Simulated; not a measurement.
**C3H5NO: one molecule under many settings**

Aim: run C3H5NO under a spread of inputs, and see what each costs and gives.

Program: an electronic-structure code, Gaussian basis. Level of theory: the settings change from run to run. These are calculated values, not measurements.

## (1) The molecule

An earlier PBE0-D4 in a triple-zeta def2 set relaxation fixed the geometry.

SMILES `N=C1CCO1`, 10 atoms, charge 0, spin multiplicity 1.

Atoms are counted from 1 here; the program's logs count them from 0.

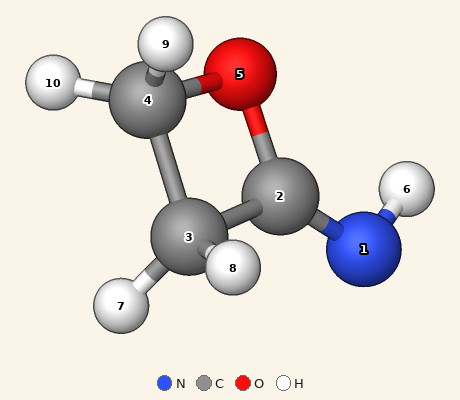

The geometry (nitrogen blue, carbon grey, oxygen red, hydrogen white); atoms are numbered from 1 in the order of the file.

## (2) B3LYP/pcseg-2

Set apart from the defaults: charge -1, multiplicity 2, a grid of angular degree 23, D3(BJ) dispersion.

The input, in.yaml:

```yaml
crystal:
  periodic: [false, false, false]
  atoms:
    - {symbol: N, position_ang: [-1.932581, 0.133353, -0.806364]}
    - {symbol: C, position_ang: [-0.779024, 0.157431, -0.332602]}
    - {symbol: C, position_ang: [0.206138, -0.883786, 0.125935]}
    - {symbol: C, position_ang: [1.089762, 0.326746, 0.429768]}
    - {symbol: O, position_ang: [0.046520, 1.217549, -0.046635]}
    - {symbol: H, position_ang: [-2.280175, 1.071584, -0.997346]}
    - {symbol: H, position_ang: [-0.123897, -1.467881, 0.983722]}
    - {symbol: H, position_ang: [0.555006, -1.549677, -0.662002]}
    - {symbol: H, position_ang: [1.992690, 0.429830, -0.172974]}
    - {symbol: H, position_ang: [1.308662, 0.513750, 1.481597]}
basis:
  gaussian: {orbitals: pcseg-2, final_grid: {core_spheres: 8, valence_spheres: 7, degree: 23}}
total_charge: -1
magnetization: {spin_polarized: true, initial_magnetization: 1}
hamiltonian: {xc: {name: B3LYP}, dispersion: d3bj}
```

Started as:

```console
> dft run in.yaml --threads 2 --pin off --events-out ev --progress --plain --max-ram 4352MiB
```

Standard output:

```text
Functional definition: B3LYP
  name "B3LYP"
  cite "Stephens, Devlin, Chabalowski & Frisch, J. Phys. Chem. 98, 11623 (1994) doi:10.1021/j100096a001"
  cite "Becke, Phys. Rev. A 38, 3098 (1988) doi:10.1103/PhysRevA.38.3098"
  cite "Lee, Yang & Parr, Phys. Rev. B 37, 785 (1988) doi:10.1103/PhysRevB.37.785"
  cite "Vosko, Wilk & Nusair, Can. J. Phys. 58, 1200 (1980) doi:10.1139/p80-159"
  parameter a0 = 0.2
  parameter ax = 0.72
  parameter ac = 0.81
  exchange = (1 - a0 - ax)*slater_x + ax*b88_x + a0*exact_x
  correlation = (1 - ac)*vwn_rpa_c + ac*lyp_c
1046 factors; their error is unknown
mean field evaluation 1: about -6721.5298 eV, gradient 4.1e1 eV
mean field evaluation 2: about -6675.6260 eV, gradient 8.7e1 eV
mean field evaluation 4: about -6728.7967 eV, gradient 7.9e0 eV
mean field evaluation 8: about -6729.4830 eV, gradient 3.0e0 eV
mean field evaluation 16: about -6729.5904 eV, gradient 2.3e-2 eV
mean field evaluation 32: about -6729.5904 eV, gradient 3.0e-5 eV
mean field -6729.59039624 eV, -247.3078855815 hartree, gradient 1.1e-5 eV, S^2 0.750343; 7 other end points of the search recorded, 0 dependent functions left out
reference -6729.59059665 eV, -247.3078929466 hartree; 20, 19 occupied and 200, 201 virtual orbitals, 1046 factors
Total energy: -6729.88969035 eV, -247.3188844373 hartree
```

It took 15 s on 2 threads of Arm Neoverse V1, shared host; peak memory 0.62 GiB.

⟨S²⟩ 0.750.

## (3) SPW92/def2-mTZVPP

Options: charge +1, multiplicity 2, restricted open-shell orbitals, a grid of angular degree 11.

Edit in.yaml of step 2 so:

```diff
@@ -14,5 +14,6 @@
 basis:
-  gaussian: {orbitals: pcseg-2, final_grid: {core_spheres: 8, valence_spheres: 7, degree: 23}}
-total_charge: -1
-magnetization: {spin_polarized: true, initial_magnetization: 1}
-hamiltonian: {xc: {name: B3LYP}, dispersion: d3bj}
+  gaussian: {orbitals: def2-mTZVPP, final_grid: {core_spheres: 5, valence_spheres: 4, degree: 11}}
+total_charge: 1
+magnetization: {spin_polarized: false, initial_magnetization: 1}
+hamiltonian: {xc: {name: SPW92}}
+output: {forces: true}
```

The command is unchanged.

Standard output, shortened:

```text
Functional definition: SPW92
  name "SPW92"
  cite "Dirac, Proc. Camb. Phil. Soc. 26, 376 (1930) doi:10.1017/S0305004100016108"
  cite "Slater, Phys. Rev. 81, 385 (1951) doi:10.1103/PhysRev.81.385"
  cite "Perdew & Wang, Phys. Rev. B 45, 13244 (1992) doi:10.1103/PhysRevB.45.13244"
[...]
1147 factors; their error is unknown
[...]
mean field -6664.79589263 eV, -244.9267314932 hartree, gradient 9.0e-6 eV, S^2 0.750000; 6 other end points of the search recorded, 0 dependent functions left out
[...]
reference -6664.79592274 eV, -244.9267325999 hartree; 19, 18 occupied and 111, 112 virtual orbitals, 1147 factors
Total energy: -6664.79592274 eV, -244.9267325999 hartree
Atom 0 at    -1.932581     0.133353    -0.806364 Å, force    -1.263540    -0.099678    -0.514266 eV/Å
Atom 1 at    -0.779024     0.157431    -0.332602 Å, force     2.997309    -0.931520     1.276255 eV/Å
Atom 2 at     0.206138    -0.883786     0.125935 Å, force    -0.136345     1.193434    -0.111627 eV/Å
Atom 3 at     1.089762     0.326746     0.429768 Å, force    -1.193681    -1.011379    -0.447958 eV/Å
Atom 4 at     0.046520     1.217549    -0.046635 Å, force    -0.197429    -0.050163    -0.072892 eV/Å
Atom 5 at    -2.280175     1.071584    -0.997346 Å, force    -0.759367     0.766059    -0.352812 eV/Å
Atom 6 at    -0.123897    -1.467881     0.983722 Å, force    -0.237530    -0.299037     0.438320 eV/Å
Atom 7 at     0.555006    -1.549677    -0.662002 Å, force     0.128511    -0.343987    -0.450207 eV/Å
Atom 8 at     1.992690     0.429830    -0.172974 Å, force     0.523691     0.366001    -0.349536 eV/Å
Atom 9 at     1.308662     0.513750     1.481597 Å, force     0.138381     0.410269     0.584724 eV/Å
Dipole moment:     0.358622    -0.046896     0.150256 e Å
```

It took 4.5 s on 2 threads of Arm Neoverse V1, shared host; peak memory 0.26 GiB.

Largest force 3.388 eV/Å.

## (4) r2SCAN0/6-31++G**

Set apart from the defaults: charge +1, multiplicity 2.

Edit in.yaml of step 3 so:

```diff
@@ -14,6 +14,6 @@
 basis:
-  gaussian: {orbitals: def2-mTZVPP, final_grid: {core_spheres: 5, valence_spheres: 4, degree: 11}}
+  gaussian: {orbitals: "6-31++G**"}
 total_charge: 1
-magnetization: {spin_polarized: false, initial_magnetization: 1}
-hamiltonian: {xc: {name: SPW92}}
+magnetization: {spin_polarized: true, initial_magnetization: 1}
+hamiltonian: {xc: {name: r2SCAN0}}
 output: {forces: true}
```

Launched as before.

Standard output, shortened:

```text
Functional definition: r2SCAN0
  name "r2SCAN0"
  cite "Bursch, Neugebauer, Ehlert & Grimme, J. Chem. Phys. 156, 134105 (2022) doi:10.1063/5.0086040"
  cite "Furness, Kaplan, Ning, Perdew & Sun, J. Phys. Chem. Lett. 11, 8208 (2020) doi:10.1021/acs.jpclett.0c02405"
  cite "Furness, Kaplan, Ning, Perdew & Sun, J. Phys. Chem. Lett. 11, 9248 (2020) doi:10.1021/acs.jpclett.0c03077"
  parent r2scan
[...]
1133 factors; integrals over basis functions are off by at most 8.3e-4 eV
[...]
mean field -6714.17882508 eV, -246.7415207877 hartree, gradient 1.8e-5 eV, S^2 0.793914; 2 other end points of the search recorded, 0 dependent functions left out
[...]
reference -6714.17885672 eV, -246.7415219507 hartree; 19, 18 occupied and 106, 107 virtual orbitals, 1133 factors
Total energy: -6714.17885672 eV, -246.7415219507 hartree
Atom 0 at    -1.932581     0.133353    -0.806364 Å, force    -2.904216     0.660247    -1.227771 eV/Å
Atom 1 at    -0.779024     0.157431    -0.332602 Å, force     4.895380    -0.445722     2.033870 eV/Å
Atom 2 at     0.206138    -0.883786     0.125935 Å, force    -0.206929     0.616548    -0.112868 eV/Å
Atom 3 at     1.089762     0.326746     0.429768 Å, force    -0.003415    -0.963941     0.042961 eV/Å
Atom 4 at     0.046520     1.217549    -0.046635 Å, force    -1.224056    -0.501176    -0.474379 eV/Å
Atom 5 at    -2.280175     1.071584    -0.997346 Å, force    -0.392132     0.154053    -0.170308 eV/Å
Atom 6 at    -0.123897    -1.467881     0.983722 Å, force    -0.062043    -0.067417     0.019728 eV/Å
Atom 7 at     0.555006    -1.549677    -0.662002 Å, force    -0.032603    -0.070781    -0.051609 eV/Å
Atom 8 at     1.992690     0.429830    -0.172974 Å, force    -0.020259     0.307869    -0.064857 eV/Å
Atom 9 at     1.308662     0.513750     1.481597 Å, force    -0.049726     0.310320     0.005234 eV/Å
Dipole moment:     0.252162    -0.005524     0.104267 e Å
```

Run time: 17 s. Hardware: 2 threads of Arm Neoverse V1, shared host; peak memory 0.39 GiB.

Largest force 5.320 eV/Å, ⟨S²⟩ 0.794.

## (5) r2SCAN/def2-SVP

Options: atoms shaken by 0.15 Å, finite nuclei.

The input, in.yaml:

```yaml
crystal:
  periodic: [false, false, false]
  atoms:
    - {symbol: N, position_ang: [-2.015417, 0.234583, -0.767141]}
    - {symbol: C, position_ang: [-0.558059, -0.185388, -0.268945]}
    - {symbol: C, position_ang: [0.328952, -0.869508, 0.139128]}
    - {symbol: C, position_ang: [0.914523, 0.457344, 0.132534]}
    - {symbol: O, position_ang: [0.275806, 1.474012, -0.060496]}
    - {symbol: H, position_ang: [-2.406276, 1.146181, -0.807287]}
    - {symbol: H, position_ang: [0.104766, -1.593564, 0.954451]}
    - {symbol: H, position_ang: [0.508825, -1.332936, -0.784009]}
    - {symbol: H, position_ang: [1.836904, 0.563682, -0.003896]}
    - {symbol: H, position_ang: [1.222398, 0.536898, 1.363400]}
basis:
  gaussian: {orbitals: def2-SVP, nuclear_model: gaussian}
hamiltonian: {xc: {name: r2SCAN}}
```

Same command.

Standard output:

```text
Functional definition: r2SCAN
  name "r2SCAN"
  cite "Furness, Kaplan, Ning, Perdew & Sun, J. Phys. Chem. Lett. 11, 8208 (2020) doi:10.1021/acs.jpclett.0c02405"
  cite "Furness, Kaplan, Ning, Perdew & Sun, J. Phys. Chem. Lett. 11, 9248 (2020) doi:10.1021/acs.jpclett.0c03077"
  parent r2scan
  parameter k0 = 0.174
  parameter k1 = 0.065
  parameter a1 = 4.9479
  exchange = r2scan_x(k0 = k0, k1 = k1, a1 = a1)
  correlation = r2scan_c
1079 factors; their error is unknown
mean field evaluation 1: about -6697.6210 eV, gradient 6.8e1 eV
mean field evaluation 2: about -6634.9859 eV, gradient 1.7e2 eV
mean field evaluation 4: about -6703.6585 eV, gradient 4.1e1 eV
mean field evaluation 8: about -6707.9765 eV, gradient 4.3e-1 eV
mean field evaluation 16: about -6707.9329 eV, gradient 3.5e-3 eV
mean field -6707.93285289 eV, -246.5119855435 hartree, gradient 5.0e-5 eV, S^2 0.000000; 1 other end points of the search recorded, 0 dependent functions left out
reference -6707.93286114 eV, -246.5119858466 hartree; 19, 19 occupied and 76, 76 virtual orbitals, 1079 factors
Total energy: -6707.93286114 eV, -246.5119858466 hartree
```

It took 3 s on 2 threads of Arm Neoverse V1, shared host.

## (6) B3LYP5/def2-TZVPD

This run has multiplicity 3, relativity set to scalar.

The input, in.yaml:

```yaml
crystal:
  periodic: [false, false, false]
  atoms:
    - {symbol: N, position_ang: [-1.932581, 0.133353, -0.806364]}
    - {symbol: C, position_ang: [-0.779024, 0.157431, -0.332602]}
    - {symbol: C, position_ang: [0.206138, -0.883786, 0.125935]}
    - {symbol: C, position_ang: [1.089762, 0.326746, 0.429768]}
    - {symbol: O, position_ang: [0.046520, 1.217549, -0.046635]}
    - {symbol: H, position_ang: [-2.280175, 1.071584, -0.997346]}
    - {symbol: H, position_ang: [-0.123897, -1.467881, 0.983722]}
    - {symbol: H, position_ang: [0.555006, -1.549677, -0.662002]}
    - {symbol: H, position_ang: [1.992690, 0.429830, -0.172974]}
    - {symbol: H, position_ang: [1.308662, 0.513750, 1.481597]}
basis:
  gaussian: {orbitals: def2-TZVPD}
magnetization: {spin_polarized: true, initial_magnetization: 2}
hamiltonian: {xc: {name: B3LYP5}, pseudopotentials: {relativity: scalar}}
```

Same command.

Standard output, shortened:

```text
Functional definition: B3LYP5
  name "B3LYP5"
  cite "Stephens, Devlin, Chabalowski & Frisch, J. Phys. Chem. 98, 11623 (1994) doi:10.1021/j100096a001"
  cite "Becke, Phys. Rev. A 38, 3098 (1988) doi:10.1103/PhysRevA.38.3098"
  cite "Lee, Yang & Parr, Phys. Rev. B 37, 785 (1988) doi:10.1103/PhysRevB.37.785"
  cite "Vosko, Wilk & Nusair, Can. J. Phys. 58, 1200 (1980) doi:10.1139/p80-159"
[...]
1140 factors; their error is unknown
[...]
mean field -6725.37070516 eV, -247.1528147948 hartree, gradient 2.1e-5 eV, S^2 2.008445; 2 other end points of the search recorded, 0 dependent functions left out
reference -6725.37098691 eV, -247.1528251486 hartree; 20, 18 occupied and 213, 215 virtual orbitals, 1140 factors
Total energy: -6725.37098691 eV, -247.1528251486 hartree
Relativity: scalar
```

Run time: 22 s. Hardware: 2 threads of Arm Neoverse V1, shared host; peak memory 0.89 GiB.

⟨S²⟩ 2.008.

## (7) r2SCAN50/def2-TZVPP

Options: D4 dispersion.

Edit in.yaml of step 6 so:

```diff
@@ -14,4 +14,4 @@
 basis:
-  gaussian: {orbitals: def2-TZVPD}
-magnetization: {spin_polarized: true, initial_magnetization: 2}
-hamiltonian: {xc: {name: B3LYP5}, pseudopotentials: {relativity: scalar}}
+  gaussian: {orbitals: def2-TZVPP}
+hamiltonian: {xc: {name: r2SCAN50}, dispersion: d4}
+output: {forces: true}
```

Same command.

Standard output, shortened:

```text
Functional definition: r2SCAN50
  name "r2SCAN50"
  cite "Bursch, Neugebauer, Ehlert & Grimme, J. Chem. Phys. 156, 134105 (2022) doi:10.1063/5.0086040"
  cite "Furness, Kaplan, Ning, Perdew & Sun, J. Phys. Chem. Lett. 11, 8208 (2020) doi:10.1021/acs.jpclett.0c02405"
  cite "Furness, Kaplan, Ning, Perdew & Sun, J. Phys. Chem. Lett. 11, 9248 (2020) doi:10.1021/acs.jpclett.0c03077"
  parent r2scan
[...]
1304 factors; their error is unknown
[...]
mean field -6725.66807319 eV, -247.1637428683 hartree, gradient 5.2e-5 eV, S^2 0.000000; 0 other end points of the search recorded, 0 dependent functions left out
[...]
reference -6725.66807941 eV, -247.1637430969 hartree; 19, 19 occupied and 206, 206 virtual orbitals, 1304 factors
Total energy: -6725.72166182 eV, -247.1657122142 hartree
Atom 0 at    -1.932581     0.133353    -0.806364 Å, force     0.769630     0.454185     0.293380 eV/Å
Atom 1 at    -0.779024     0.157431    -0.332602 Å, force    -0.303791     0.315920    -0.143550 eV/Å
Atom 2 at     0.206138    -0.883786     0.125935 Å, force    -0.029943     0.026492    -0.012516 eV/Å
Atom 3 at     1.089762     0.326746     0.429768 Å, force    -0.160724     0.211643    -0.078680 eV/Å
Atom 4 at     0.046520     1.217549    -0.046635 Å, force    -0.057803    -0.907479     0.024670 eV/Å
Atom 5 at    -2.280175     1.071584    -0.997346 Å, force     0.221615    -0.445396     0.114434 eV/Å
Atom 6 at    -0.123897    -1.467881     0.983722 Å, force     0.093817     0.202830    -0.270651 eV/Å
Atom 7 at     0.555006    -1.549677    -0.662002 Å, force    -0.117498     0.228573     0.240255 eV/Å
Atom 8 at     1.992690     0.429830    -0.172974 Å, force    -0.321135    -0.029205     0.191129 eV/Å
Atom 9 at     1.308662     0.513750     1.481597 Å, force    -0.094169    -0.057563    -0.358471 eV/Å
Dipole moment:     0.538504    -0.107751     0.227459 e Å
```

It took 8.5 s on 2 threads of Arm Neoverse V1, shared host; peak memory 0.57 GiB.

Largest force 0.941 eV/Å, dipole 2.86 D.

## (8) revPBE0/cc-pVTZ-DK

Set apart from the defaults: charge +1, multiplicity 2, D4 dispersion.

Edit in.yaml of step 7 so:

```diff
@@ -14,4 +14,6 @@
 basis:
-  gaussian: {orbitals: def2-TZVPP}
-hamiltonian: {xc: {name: r2SCAN50}, dispersion: d4}
+  gaussian: {orbitals: cc-pVTZ-DK}
+total_charge: 1
+magnetization: {spin_polarized: true, initial_magnetization: 1}
+hamiltonian: {xc: {name: revPBE0}, dispersion: d4}
 output: {forces: true}
```

Launched as before.

Standard output, shortened:

```text
Functional definition: revPBE0
  name "revPBE0"
  cite "Zhang & Yang, Phys. Rev. Lett. 80, 890 (1998) doi:10.1103/PhysRevLett.80.890"
  cite "Adamo & Barone, J. Chem. Phys. 110, 6158 (1999) doi:10.1063/1.478522"
  cite "Perdew, Burke & Ernzerhof, Phys. Rev. Lett. 77, 3865 (1996) doi:10.1103/PhysRevLett.77.3865"
[...]
1167 factors; their error is unknown
[...]
mean field -6721.38314983 eV, -247.0062748390 hartree, gradient 6.2e-6 eV, S^2 0.778078; 2 other end points of the search recorded, 0 dependent functions left out
[...]
reference -6721.38318085 eV, -247.0062759791 hartree; 19, 18 occupied and 201, 202 virtual orbitals, 1167 factors
Total energy: -6721.73890050 eV, -247.0193484351 hartree
Relativity: scalar
Atom 0 at    -1.932581     0.133353    -0.806364 Å, force    -2.680590     0.497820    -1.127490 eV/Å
Atom 1 at    -0.779024     0.157431    -0.332602 Å, force     4.412022    -0.532813     1.839335 eV/Å
Atom 2 at     0.206138    -0.883786     0.125935 Å, force    -0.167299     0.500704    -0.090470 eV/Å
Atom 3 at     1.089762     0.326746     0.429768 Å, force    -0.064129    -0.907135     0.015035 eV/Å
Atom 4 at     0.046520     1.217549    -0.046635 Å, force    -1.067661    -0.219199    -0.424601 eV/Å
Atom 5 at    -2.280175     1.071584    -0.997346 Å, force    -0.426180     0.268102    -0.190065 eV/Å
Atom 6 at    -0.123897    -1.467881     0.983722 Å, force    -0.065424    -0.095473     0.040795 eV/Å
Atom 7 at     0.555006    -1.549677    -0.662002 Å, force    -0.021116    -0.100583    -0.066597 eV/Å
Atom 8 at     1.992690     0.429830    -0.172974 Å, force     0.072958     0.290856    -0.076681 eV/Å
Atom 9 at     1.308662     0.513750     1.481597 Å, force     0.007418     0.297721     0.080738 eV/Å
Dipole moment:     0.241251    -0.000383     0.099525 e Å
```

Wall time 20 s (2 threads of Arm Neoverse V1, shared host); peak memory 0.83 GiB.

Largest force 4.810 eV/Å, ⟨S²⟩ 0.778.

## (9) RPA/6-31G

Set apart from the defaults: correlated electrons set to outside_noble_gas.

Edit in.yaml of step 8 so:

```diff
@@ -14,6 +14,4 @@
 basis:
-  gaussian: {orbitals: cc-pVTZ-DK}
-total_charge: 1
-magnetization: {spin_polarized: true, initial_magnetization: 1}
-hamiltonian: {xc: {name: revPBE0}, dispersion: d4}
-output: {forces: true}
+  gaussian: {orbitals: 6-31G}
+hamiltonian: {xc: {name: PBE0}}
+correlation: {method: rpa, electrons: outside_noble_gas}
```

Same command.

Standard output, shortened:

```text
Functional definition: PBE0
  name "PBE0"
  cite "Adamo & Barone, J. Chem. Phys. 110, 6158 (1999) doi:10.1063/1.478522"
  cite "Perdew, Burke & Ernzerhof, Phys. Rev. Lett. 77, 3865 (1996) doi:10.1103/PhysRevLett.77.3865"
  parent pbe
[...]
748 factors; integrals over basis functions are off by at most 2.2e-4 eV
[...]
mean field -6718.16433258 eV, -246.8879854869 hartree, gradient 4.7e-6 eV, S^2 0.000000; 0 other end points of the search recorded, 0 dependent functions left out
5 core orbitals not correlated: weight in the atoms' cores, before any rotation towards them, 1.000 or more for the frozen orbitals, at most 0.000 for the correlated occupied ones
reference -6684.13658554 eV, -245.6374888482 hartree; 14, 14 occupied and 36, 36 virtual orbitals, 748 factors
Total energy: -6702.92853297 eV, -246.3280801787 hartree
```

Run time: 1.6 s. Hardware: 2 threads of Arm Neoverse V1, shared host.

## (10) RPBE/cc-pVTZ

Edit in.yaml of step 9 so:

```diff
@@ -14,4 +14,4 @@
 basis:
-  gaussian: {orbitals: 6-31G}
-hamiltonian: {xc: {name: PBE0}}
-correlation: {method: rpa, electrons: outside_noble_gas}
+  gaussian: {orbitals: cc-pVTZ}
+hamiltonian: {xc: {name: RPBE}}
+output: {forces: true}
```

The command is unchanged.

Standard output, shortened:

```text
Functional definition: RPBE
  name "RPBE"
  cite "Hammer, Hansen & Nørskov, Phys. Rev. B 59, 7413 (1999) doi:10.1103/PhysRevB.59.7413"
  cite "Perdew, Burke & Ernzerhof, Phys. Rev. Lett. 77, 3865 (1996) doi:10.1103/PhysRevLett.77.3865"
[...]
1134 factors; their error is unknown
[...]
mean field -6731.07060437 eV, -247.3622822270 hartree, gradient 1.2e-5 eV, S^2 0.000000; 0 other end points of the search recorded, 0 dependent functions left out
[...]
reference -6731.07063852 eV, -247.3622834820 hartree; 19, 19 occupied and 201, 201 virtual orbitals, 1134 factors
Total energy: -6731.07063852 eV, -247.3622834820 hartree
Atom 0 at    -1.932581     0.133353    -0.806364 Å, force    -1.092842    -0.412250    -0.429461 eV/Å
Atom 1 at    -0.779024     0.157431    -0.332602 Å, force     0.195706    -0.332633     0.095529 eV/Å
Atom 2 at     0.206138    -0.883786     0.125935 Å, force     0.049862    -0.438063     0.043907 eV/Å
Atom 3 at     1.089762     0.326746     0.429768 Å, force     0.539679    -0.193434     0.231142 eV/Å
Atom 4 at     0.046520     1.217549    -0.046635 Å, force     0.081341     1.326621    -0.033154 eV/Å
Atom 5 at    -2.280175     1.071584    -0.997346 Å, force    -0.155925     0.344913    -0.081374 eV/Å
Atom 6 at    -0.123897    -1.467881     0.983722 Å, force    -0.059492    -0.173061     0.200136 eV/Å
Atom 7 at     0.555006    -1.549677    -0.662002 Å, force     0.091850    -0.190982    -0.167805 eV/Å
Atom 8 at     1.992690     0.429830    -0.172974 Å, force     0.258973     0.024390    -0.132516 eV/Å
Atom 9 at     1.308662     0.513750     1.481597 Å, force     0.090848     0.044500     0.273596 eV/Å
Dipole moment:     0.478271    -0.064410     0.200402 e Å
```

Run time: 3.4 s. Hardware: 2 threads of Arm Neoverse V1, shared host.

Largest force 1.330 eV/Å, dipole 2.51 D.

## (11) All runs side by side

| level | charge | multiplicity | geometry | functions | energy (eV) | time |
| --- | --- | --- | --- | --- | --- | --- |
| B3LYP/pcseg-2 | -1 | 2 | relaxed | 220 | -6729.890 | 15 s |
| SPW92/def2-mTZVPP | 1 | 2 | relaxed | 130 | -6664.796 | 4.5 s |
| r2SCAN0/6-31++G** | 1 | 2 | relaxed | 125 | -6714.179 | 17 s |
| r2SCAN/def2-SVP | 0 | 1 | shaken | 95 | -6707.933 | 3 s |
| B3LYP5/def2-TZVPD | 0 | 3 | relaxed | 233 | -6725.371 | 22 s |
| r2SCAN50/def2-TZVPP | 0 | 1 | relaxed | 225 | -6725.722 | 8.5 s |
| revPBE0/cc-pVTZ-DK | 1 | 2 | relaxed | 220 | -6721.739 | 20 s |
| RPA/6-31G | 0 | 1 | relaxed | 55 | -6702.929 | 1.6 s |
| RPBE/cc-pVTZ | 0 | 1 | relaxed | 220 | -6731.071 | 3.4 s |

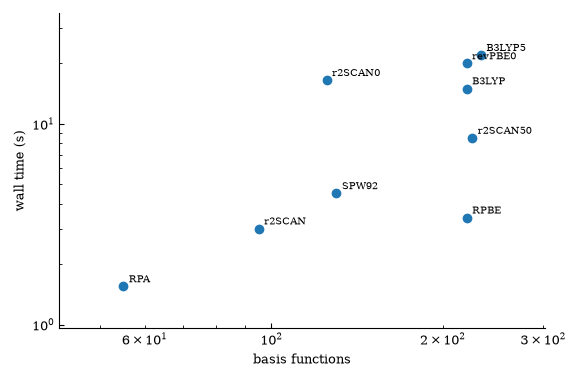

Wall time against the number of basis functions (shared host).

## (12) Results

| quantity | value |
| --- | --- |
| runs | 9 |
| quickest | RPA/6-31G, 1.6 s |
| slowest | B3LYP5/def2-TZVPD, 22 s |
| spread of total energies, same state and geometry | 28.1 eV |
| dipole, same state and geometry | 2.51 to 2.86 D |

In words: B3LYP5/def2-TZVPD took 14 times as long as RPA/6-31G. The jobs differ in tasks and options as well as level. Total energies at one charge and spin differ by 28 eV between levels, so only differences within one level mean anything. At the PBE0-D4/def2-TZVP geometry and in the same state, runs without warnings or point charges leave forces up to 1.33 eV/Å (RPBE/cc-pVTZ).
